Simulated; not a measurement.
# Charge state 0 of W_Al in AlN (P6_3mc), part 2 of 2

Wanted: the geometry of W_Al at charge 0 in AlN (P6_3mc), and the states that it brings. We take a cell of 72 host atoms with 1 Al taken out and 1 W put in.

Plane-wave PAW DFT, r2SCAN; relaxation and single points of a defect supercell.

So far: The structure; Geometry, r2SCAN.

**3. Single point on the relaxed structure**

Level of this step: plane-wave PAW DFT, r2SCAN; single point of a neutral defect supercell on the structure relaxed with r2SCAN; PAW set soft_1.

The relaxed structure is kept and the sampling changed to a 2×2×2 shifted mesh. This run also reports how far each state near the gap is spread, and the spin density at the nuclei.

The sampling is now a 2×2×2 shifted mesh.

Contents of q0_M3.point/input.yaml:

```yaml
crystal:
  checkpoint: "../q0_M3.relax.run"
  host: checkpoint
basis:
  ecutwfc: 500
  xc_grid: 2
hamiltonian:
  xc: r2scan
  pseudopotentials: { kind: paw, paw: { folder: soft_1 } }
kpoints:
  mp_grid: { grid: [2, 2, 2], shift: [0.5, 0.5, 0.5] }
magnetization:
  spin_polarized: true
  initial_magnetization: 3
  spin_locking: { lock_magnetization: hard }
scf:
  occupations: { method: fermi_dirac, width: 0.01 }
  max_iter: 60
output:
  forces: true
  eigenvalues: true
  charged_corrections:
    epsilon: [4.49, 4.49, 4.72]
    static_epsilon: [8.15, 8.15, 9.65]
    defect_position: [0.444444, 0.555556, 0.499602]
  eigenstates: { localisation: true }
  populations: true
  efg: {}
checkpoint:
  read: "../q0_M3.relax.run"
  write: "../q0_M3.point.run"
  compress: false
  write_wavefunctions: false
  write_every: 100000
```

On the command line:

```console
dft run input.yaml --threads 8 --pin off --max-ram 15073MiB --backend cpu --events-out ev --progress --plain --runs-dir out
```

Numbers of over 12 decimals in the logs are rounded to 6 here.

The log of the run:

```text
[...]
crystal.checkpoint: the structure is that of <dir>, a `relax` run, at its step 7: its result, under r2scan at a charge of 0 e; 72 atoms read, 1 with a starting moment; crystal.structure_sha256 for this input is
W: output.efg is read without spin–orbit coupling, which moves field gradients at and beside such atoms by some per cent and up to a factor of two; PAW files take it under magnetization.noncollinear and magnetization.spin_orbit
[...]
Crystal: 72 atoms, lattice volume = 748.907 Å³
Basis set: ecut = 500 eV, 18913 PW (Γ), exchange–correlation on 144×144×150 points (8 copies of the dense FFT grid, shifted against one another)
Bands: 223, of which v1, the nominal top of the filled ones, is band 150 counted from 1 (149 counted from 0)
Symmetry: 1 space group operations
[...]
k-points: 4 of 8 (time reversal used)
[...]
Stability of the state it starts from, as read at its close in the collinear treatment: not read, because the mixer in use, unlike msr1, does not test its closes by its own steps (another_mixer); its run was given moments
Starting moments: Σ|m| = 3 μB on 1 of 72 sites; this step starts from the density that it was given
[...]
SCF iter   9: F=-43276.625515 eV  HF=-43276.625515 eV  |F-HF|=3.11e-9  |Δ(HF+E_count)|=   4.58e-8  Δρ=1.16e-6 (↑1.07e-6 ↓1.16e-6)  dr2=2.00e-8  dr2_τ=2.60e-10  dr2_m=4.68e-10  M=3.000 μB ∫|m|=3.144 μB  ethr=3.34e-11  ⟨swp⟩=6.6  Hψ=5847  notcnv=0
SCF 1 converged in 9 iterations: F = -43276.625515 eV  dr2 = 2.00e-8
[...]
this state was not tested for a lower state beside it, because the mixer in use, unlike msr1, does not test its closes by its own steps (another_mixer; see scf.mixing.algorithm and scf.lower_state_search)
SCF converged after 9 iterations
Magnetization: 3.0000 μB (151.0000 up, 148.0000 down)
Absolute magnetization: 3.1488 μB (∫|ρ↑−ρ↓|, with the PAW one-centre terms)
[...]
Per-site moments (μB) at R_I (Å): [(0.000309631, 0.777449), (0.00870344, 0.779112), (0.031652, 0.769980), [... 69 left out ...]
Free energy (F): -43276.625515 eV
[...]
Internal energy: -43276.625515 eV  (E = F + TS)
E sigma→0 (E₀):  -43276.625515 eV
Fermi energy:    10.888336 (↑ 10.888336, ↓ 9.415035) eV
[...]
--- Forces (eV/Å), atoms counted from 1 ---
  atom   1  Al     0.02244713    -0.01912213    -0.01503213
  atom   2  Al     0.02146316     0.00718330    -0.00288056
  [... 8 atoms left out ...]
  atom  11  N      0.01452650     0.00142075    -0.00668475
  [... 14 atoms left out ...]
  atom  26  Al    -0.03879708     0.01192180    -0.00802126
  [... 7 atoms left out ...]
  atom  34  W      0.08088853    -0.04740021    -0.01061520
  atom  35  N     -0.02142334     0.01842437     0.05127194
  atom  36  N     -0.04356631     0.02057304     0.02876356
  atom  37  Al     0.03993901    -0.03520146    -0.01567641
  [... 2 atoms left out ...]
  atom  40  N     -0.02627768     0.01610654    -0.02517136
  atom  41  Al     0.02261477    -0.01197388    -0.02639040
  [... 1 atom left out ...]
  atom  43  N     -0.04857665    -0.00942413    -0.01240432
  [... 29 atoms left out ...]
  max |Σ_I F_I| component: 5.94e-3 eV/Å
--- PAW observables at the nuclei: V_zz in 10²¹ V/m², potentials from the cell's mean, atoms counted from 1 ---
  [... 2 lines on atoms farther from the defect left out ...]
  atom   2  Al V_zz =    -0.762783   η = 0.2740   by run symmetry: allowed
            electrostatic potential = -1231.302116 V   contact ρ = 10107.817753 e/Å³   contact ρ_s (e/Å³): all electrons +0.067585, valence +0.066182
  [... 16 lines on atoms farther from the defect left out ...]
  atom  11  N  V_zz =    -1.168047   η = 0.2009   by run symmetry: allowed
[...]
atom  26  Al V_zz =    -0.737467   η = 0.2603   by run symmetry: allowed
[...]
atom  34  W  V_zz =   -30.368312   η = 0.4306   by run symmetry: allowed
[...]
atom  35  N  V_zz =    -1.174802   η = 0.2856   by run symmetry: allowed
[...]
atom  36  N  V_zz =    +0.587507   η = 0.3252   by run symmetry: allowed
[...]
atom  37  Al V_zz =    +0.786061   η = 0.5191   by run symmetry: allowed
[...]
atom  40  N  V_zz =    -1.148355   η = 0.3888   by run symmetry: allowed
[...]
atom  41  Al V_zz =    -0.304948   η = 0.7125   by run symmetry: allowed
[...]
atom  43  N  V_zz =    -0.327862   η = 0.8814   by run symmetry: allowed
[...]
--- Band table (eV; the first three rows and the last of 8) ---
[...]
[... further k-points left out ...]
--- Löwdin populations: 72 sites ---
  site symbol       q [e]    m [muB]
     0     Al      1.8600     0.0015
     1     Al      1.9306     0.0854
  [... 8 atoms left out ...]
    10      N      5.9360     0.0607
  [... 14 atoms left out ...]
    25     Al      1.9295     0.0835
  [... 7 atoms left out ...]
    33      W     12.8759     2.1520
    34      N      5.9368     0.0604
    35      N      6.0615    -0.0021
    36     Al      1.8844     0.0126
  [... 2 atoms left out ...]
    39      N      5.9425     0.0427
    40     Al      1.8820     0.0067
  [... 1 atom left out ...]
    42      N      6.0399     0.1403
  [... 29 atoms left out ...]
  spilling = 0.008354 (of n_electrons = 299.000000)
```

Wall time 1.8 min (8 threads of Arm Neoverse V1, shared host); peak memory 7.5 GiB.

Reading the cycles: dr2 is the Hartree energy of the density residual (eV), the measure of convergence; HF is the Harris–Foulkes estimate of the energy, which meets the free energy F at convergence.

Under r2SCAN at a 2×2×2 shifted mesh the largest force component on this structure is 0.08 eV/Å.

States next to the filling edge at the first k-point, on the run's own zero (eigenstates.tsv). The participation number counts the atoms that a state is spread over, of 72; bands count from 0.

```tsv
spin	band	energy (eV)	occupation	participation	largest share on	share
down	142	6.614	1.00	39.6	N15	0.05
down	143	6.674	1.00	33.8	N51	0.08
down	144	6.789	1.00	43.2	N27	0.04
down	145	6.826	1.00	35.5	N36	0.07
down	146	6.870	1.00	40.3	N19	0.04
down	147	6.976	1.00	40.4	N51	0.05
down	148	11.858	0.00	4.8	W34	0.43
down	149	11.906	0.00	3.7	W34	0.50
down	150	12.000	0.00	3.0	W34	0.56
down	151	12.272	0.00	5.2	W34	0.41
down	152	12.360	0.00	6.2	W34	0.38
up	145	6.791	1.00	37.3	N36	0.07
up	146	6.854	1.00	39.7	N27	0.04
up	147	6.954	1.00	39.6	N51	0.05
up	148	9.726	1.00	2.7	W34	0.60
up	149	9.867	1.00	2.8	W34	0.58
up	150	10.303	1.00	5.6	W34	0.38
up	151	11.409	0.00	4.9	W34	0.42
up	152	11.873	0.00	5.1	W34	0.42
up	153	13.181	0.00	62.8	N16	0.03
up	154	13.245	0.00	64.1	N67	0.03
up	155	13.309	0.00	61.9	Al70	0.03
```

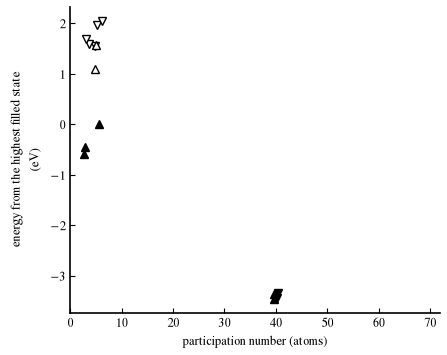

States next to the filling edge at the first k-point: energy against spread. Filled marks are occupied, open marks empty; triangles up and down are the spins.

Under r2SCAN at the first k-point of a 2×2×2 shifted mesh, the highest filled state is spin up, spread over 6 of 72 atoms, and the lowest empty one, 1.11 eV above it, is spin up, spread over 5 of 72 atoms.

Löwdin populations of the atoms near the centre, and their excess over far atoms of the same element, which can also hold differences between inequivalent host sites (the log counts sites from 0):

```tsv
atom	distance from the centre (Å)	electrons	excess
W34	0.19	12.876	-
N43	1.99	6.040	-0.031
N40	2.03	5.942	-0.128
N35	2.07	5.937	-0.134
N11	2.07	5.936	-0.135
N36	3.05	6.061	-0.009
Al2	3.07	1.931	0.067
Al26	3.08	1.930	0.066
```

The largest moments in the atoms' spheres: W34 0.97, N43 0.09, N11 0.06, N35 0.06, N40 0.04, N3 0.03 μB.

Isotropic hyperfine couplings from the contact spin densities (Fermi contact term with core polarisation, no dipolar part), the largest:

```tsv
atom	isotope	distance from the centre (Å)	contact spin density (e/Å³)	A (MHz)
W34	183W	0.19	2.23	20.8
Al45	27Al	3.11	0.248	14.3
Al58	27Al	3.16	0.215	12.4
Al10	27Al	3.15	0.214	12.3
N43	14N	1.99	0.626	10.0
Al33	27Al	3.15	0.166	9.5
Al9	27Al	3.15	0.163	9.4
Al41	27Al	3.08	0.129	7.4
Al66	27Al	3.13	0.123	7.1
Al42	27Al	3.13	0.120	6.9
```

From the caveats of place-levels on the r2SCAN run of this state at a 2×2×2 shifted mesh, each cut to its opening words:

- charge 0 (3 μB): its displacements don't fall off away from the defect: farther atoms stand 0.013 Å off the host's places
- charge 0 (3 μB): flagged: stability check not made

**4. Outcome**

| Item | Value |
| --- | --- |
| charge | 0 |
| total moment | 3.00 μB, locked in the input |
| energy gained in the first finished relaxation of this state as set up | 3.54 eV, from the randomly displaced start |
| largest displacement from the ideal sites | 0.19 Å |
| neighbours of W34 | N 1.99, N 2.00, N 2.03, N 2.17, Al 2.91, Al 2.91 Å |
| move of W34 off its site | 0.19 Å |
| highest filled state at the first k-point | spin up, spread over 6 of 72 atoms |
| lowest empty state at the first k-point | 1.11 eV above it, spin up, spread over 5 of 72 atoms |
| largest contact hyperfine coupling | 21 MHz (183W, W34) |

At charge 0 the cell relaxes by 3.54 eV from its start (a figure that depends in part on that start) in its first finished relaxation; after the last one (r2SCAN) atoms stand up to 0.19 Å from the ideal sites; at the first k-point the highest filled state is spread over 6 of 72 atoms and the lowest empty one lies 1.11 eV above it. place-levels (r2SCAN) holds charge 0 at 3 μB (lowest) and 1 μB (0.09 eV over the lowest), and puts (+1/0) at 3.50 eV and (0/−1) at 4.06 eV above the valence top, with a gap of 4.88 eV. The energy fell by 3.540 eV from the randomly displaced start; against the sites as typed, W34 ends farthest off, by 0.19 Å, once the mean shift is taken out. Keep in mind: r2SCAN makes the gap too small and tends to spread out bound carriers; spin–orbit coupling, which can matter with heavy atoms, is left out.

[Logs are printed without paths, hosts, clocks, repeated set-up lines and the standing remarks that a program may print on its own settings, such as how far it seeks lower states.]

[Hosts, paths, dates, database ids (printed as entryN), source tags and the programs' standing remarks are cut or masked in the printed files.]

[A defect's name tells the site on which it was built; relaxed atoms can leave that site.]

[For some hosts the program warned that the k-mesh of the response run may be too coarse for force constants and the static dielectric constant; such warnings are not shown here.]
